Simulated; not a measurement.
# Single-point calculation, with input and output: KF

The run: single-point calculation of KF (Fm-3m, 4 atoms in the cell). Method and program: DFT PBEsol, scalar-relativistic, plane waves, PAW, no spin polarisation.

The structure derives from an entry of the Crystallography Open Database. It belongs to a series of runs on one base structure; here: bulk in the cell of the (0 0 1) plane.

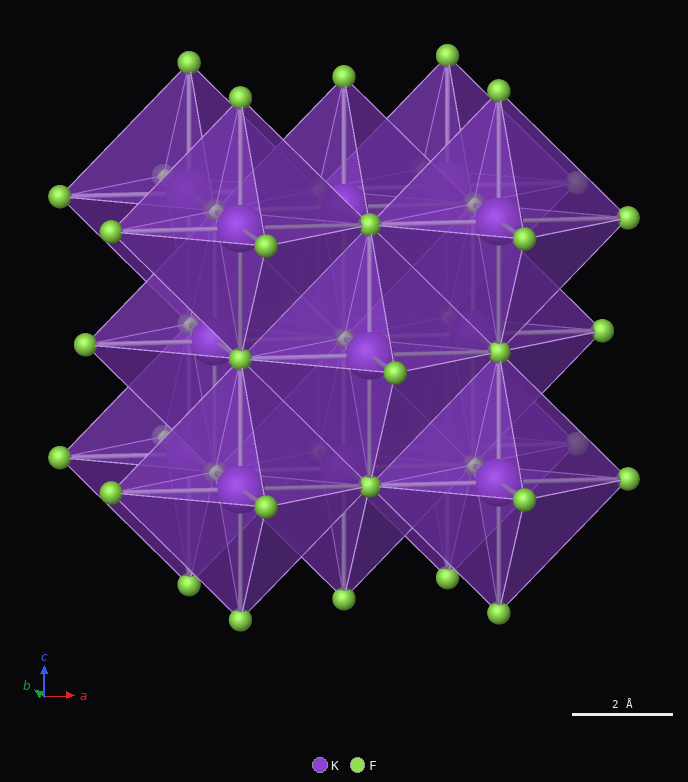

Fig. 1: The structure (polyhedral view of the cell 2 times as large as that of the calculation, set on its symmetry axes, seen slightly off an axis; polyhedra are completed across the faces of the cell).

## Results in brief

| quantity | value |
| --- | --- |
| outcome | converged |
| space group (tolerance 0.01 Å) | Fm-3m (225) |
| electrons treated | 32 |
| free energy | −4638.2114 eV |
| Fermi energy | 4.568 eV |
| gap on the k-point mesh | 6.15 eV |
| pressure | −0.04 GPa |
| largest force (length of the vector) | under 0.001 eV/Å |
| hardware | 4 threads of Arm Neoverse V2, 24 GiB of memory available, shared host |
| wall time | 0.62 s (CPU time 2 s) |
| peak memory | 0.34 GiB |

## Input
```yaml
crystal:
  lattice:
    - [3.7536215781, 0.0, 0.0]
    - [0.0, 3.7536215781, 0.0]
    - [0.0, 0.0, 5.3084225438]
  atoms:
    - { symbol: K, position: [0.0, 0.0, 0.0] }
    - { symbol: K, position: [0.5, 0.5, 0.5] }
    - { symbol: F, position: [0.0, 0.0, 0.5] }
    - { symbol: F, position: [0.5, 0.5, 0.0] }
basis:
  ecutwfc: 420
kpoints:
  mp_grid: { grid: [6, 6, 4] }
hamiltonian:
  xc: pbesol
scf:
  occupations: { method: gaussian, width: 0.05 }
output:
  forces: true
  stress: true
  eigenvalues: true
```

Launch command:
```bash
dft run input.yaml --threads 4 --pin off --max-ram 9216MiB --backend cpu --events-out ev --progress --plain --runs-dir out
```

## Output
```
Engine: dft, aarch64-unknown-linux-gnu
Pseudopotentials: kind: paw
Pseudopotential: K, paw, valence charge 9, recommended cutoff 420 eV (normal), K.paw
Pseudopotential: F, paw, valence charge 7, recommended cutoff 420 eV (normal), F.paw
Functional definition: PBEsol
  exchange = pbesol_x
  correlation = pbesol_c
Crystal: 4 atoms, lattice volume = 74.794 Å³
Basis set: ecut = 420 eV, 1465 PW (Γ), exchange–correlation on 54×54×72 points (8 copies of the dense FFT grid, shifted against one another)
Bands: 20, of which v1, the nominal top of the filled ones, is band 16 counted from 1 (15 counted from 0)
Symmetry: 32 space group operations
Space group: Fm-3m (ITA 225), of the structure as read, at distance tolerance 4.2e-5 Å
k-points: 30 of 144
Non-local potential: K, projectors of the file, l = 0: 3, l = 1: 2, l = 2: 2
Non-local potential: F, projectors of the file, l = 0: 2, l = 1: 2, l = 2: 1
PAW form: soft (Blöchl's): semilocal exchange-correlation on the pseudo side does not see the compensation charge
PAW frozen core: K, regenerated for the run's functional, and the local potential with it (the file was generated under x = pbe(κ = 0.804, μ = 0.2195149727645171), c = pbe(β = 0.06672455060314922))
PAW frozen core: F, regenerated for the run's functional, and the local potential with it (the file was generated under x = pbe(κ = 0.804, μ = 0.2195149727645171), c = pbe(β = 0.06672455060314922))
PAW one-centre angular grid: K, 110 points (default); XC on 64 Gauss nodes
PAW one-centre angular grid: F, 110 points (default); XC on 64 Gauss nodes
Initial density: superposition of atomic densities (neutral atoms: chi_scale 0, normalization atom), corrected by the library's trained network
Initial wavefunctions: pseudopotential atomic-orbital guess
Functional: x = pbesol(κ = 0.804, μ = 0.12345679012345678), c = pbesol(β = 0.046)
SCF iter   1: F=—  HF=-4638.228157 eV  |F-HF|=—  |Δ(HF+E_count)|=         —  Δρ=1.06e-2  dr2=5.52e-2  ethr=1.77e-3  ⟨swp⟩=6.2  Hψ=2865  notcnv=0
preconditioner: auto → Resta (q_TF=auto, 2.368 Å⁻¹)  ε∞=3.0  [insulator: Δε(μ)=5.983 eV  Ē_g=16.070 eV  σ=0.050 eV  W_gap=1.00  n_scr=20 (ndim 8)  ℏωp=22.7 eV  f_vac=0.119  D(μ)=0.00/eV (n_scr^D=0)  ε∞_Penn≈3.0]
SCF iter   2: F=—  HF=-4638.212102 eV  |F-HF|=—  |Δ(HF+E_count)|=   1.61e-2  Δρ=3.06e-3  dr2=3.20e-3  ethr=1.72e-4  ⟨swp⟩=2.0  Hψ=1376  notcnv=0
SCF iter   3: F=—  HF=-4638.211399 eV  |F-HF|=—  |Δ(HF+E_count)|=   7.04e-4  Δρ=8.42e-4  dr2=3.86e-4  ethr=1.00e-5  ⟨swp⟩=2.0  Hψ=940  notcnv=0
SCF iter   4: F=—  HF=-4638.211461 eV  |F-HF|=—  |Δ(HF+E_count)|=   6.25e-5  Δρ=1.54e-4  dr2=1.63e-5  ethr=1.21e-6  ⟨swp⟩=2.7  Hψ=1115  notcnv=0
SCF iter   5: F=—  HF=-4638.211413 eV  |F-HF|=—  |Δ(HF+E_count)|=   4.84e-5  Δρ=2.64e-5  dr2=5.20e-7  ethr=5.08e-8  ⟨swp⟩=2.0  Hψ=1031  notcnv=0
SCF iter   6: F=-4638.211415 eV  HF=-4638.211415 eV  |F-HF|=2.00e-8  |Δ(HF+E_count)|=   2.43e-6  Δρ=5.39e-6  dr2=1.11e-8  ethr=3.13e-10  ⟨swp⟩=6.1  Hψ=2876  notcnv=0
SCF 1 converged in 6 iterations: F = -4638.211415 eV  dr2 = 1.11e-8
  greatest PAW one-centre occupation: 0.987 electrons in one spin orbital (limit 2), on the K atom at site 1 (counted from 0), in its partial waves of l = 0
```

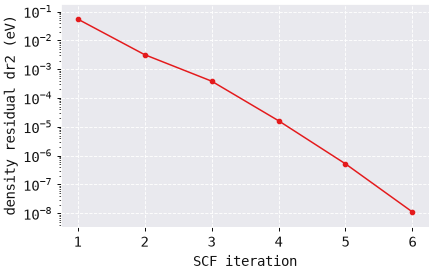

Fig. 2: Convergence of the self-consistent field: density residual dr2 against the SCF iteration. The residual falls at every step.

```
SCF converged after 6 iterations
Free energy (F): -4638.211415 eV
Harris-Foulkes:  -4638.211415 eV  (|F-HF|=2.00e-8)
Internal energy: -4638.211415 eV  (E = F + TS)
E sigma→0 (E₀):  -4638.211415 eV
Fermi energy:    4.568235 eV
--- Per-component energies (eV) ---
  E_band       = -246.122329
  E_kinetic    = 922.568269
  E_local      = -2198.401139  (includes V_loc(G=0)·N_el)
  E_nonlocal   = 174.469338
  E_hartree    = 789.166909
  E_xc         = -426.539536
  E_vxc        = -533.187080  (∫ρ·V_xc dr)
  E_paw        = -1910.523630  (= ΣΔE_a)
  E_vpaw       = -189.912297  (= ΣTr[D̂ρ^β])
  E_aug_tail   = 0.004052  (compensation charges beyond the density's cutoff)
  E_ewald      = -1989.256333
  E_core_change = 0.300656  (= ΣΔE_core)
  E_smearing   = -0.000000  (= −TS)
  E_closure    = -0.000000  (closes the sum)
  Σ components = -4638.211415   (vs F -4638.211415, Δ=0.00e0)
--- Forces (eV/Å), atoms counted from 1 ---
  atom   1  K      0.00000000     0.00000000     0.00000000
  atom   2  K      0.00000000     0.00000000    -0.00000000
  atom   3  F     -0.00000000     0.00000000    -0.00000000
  atom   4  F      0.00000000     0.00000000     0.00000000
  max |Σ_I F_I| component: 3.67e-29 eV/Å
--- Stress (GPa, compression-positive) ---
       -0.038375      -0.000000       0.000000
       -0.000000      -0.038375       0.000000
        0.000000       0.000000      -0.038217
  P = ⅓ Tr σ = -0.0383 GPa (-0.383 kbar)
--- Band table (eV; the first three rows and the last of 30) ---
  k-point 0: bands = ["-24.4044", "-24.2733", "-17.0670", "-17.0429", "-8.3158", "-7.9344", "-7.9344", "-7.7031", "-7.7031", "-7.7031", "1.2952", "1.4437", "1.4437", "1.4947", "1.4947", "1.4947", "7.6413", "9.6210", "11.8484", "12.1809"]
  k-point 1: bands = ["-24.3839", "-24.2912", "-17.0778", "-17.0602", "-8.1614", "-7.9005", "-7.9005", "-7.7369", "-7.7369", "-7.7219", "1.1316", "1.2352", "1.4414", "1.4414", "1.4764", "1.4764", "8.2030", "9.8804", "10.9553", "11.6086"]
  k-point 2: bands = ["-24.3362", "-24.3362", "-17.0829", "-17.0829", "-7.8727", "-7.8727", "-7.8187", "-7.8187", "-7.8187", "-7.8187", "0.9822", "0.9822", "1.4484", "1.4484", "1.4484", "1.4484", "9.4756", "9.4756", "10.6135", "10.6135"]
  k-point 29: bands = ["-24.2700", "-24.2700", "-17.0946", "-17.0946", "-8.1279", "-8.1279", "-8.1279", "-8.1279", "-7.7946", "-7.7946", "1.0664", "1.0664", "1.3376", "1.3376", "1.3376", "1.3376", "11.1996", "11.1996", "11.1996", "11.1996"]
```

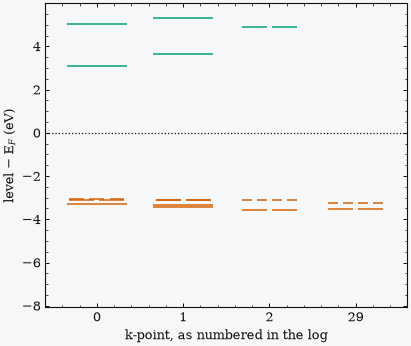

Fig. 3: Kohn–Sham levels near the Fermi level (dotted) at the few k-points that the log prints; levels within 0.02 eV of each other stand side by side. Among these points the highest filled and lowest empty levels are 6.15 eV apart, which is the gap on the mesh.
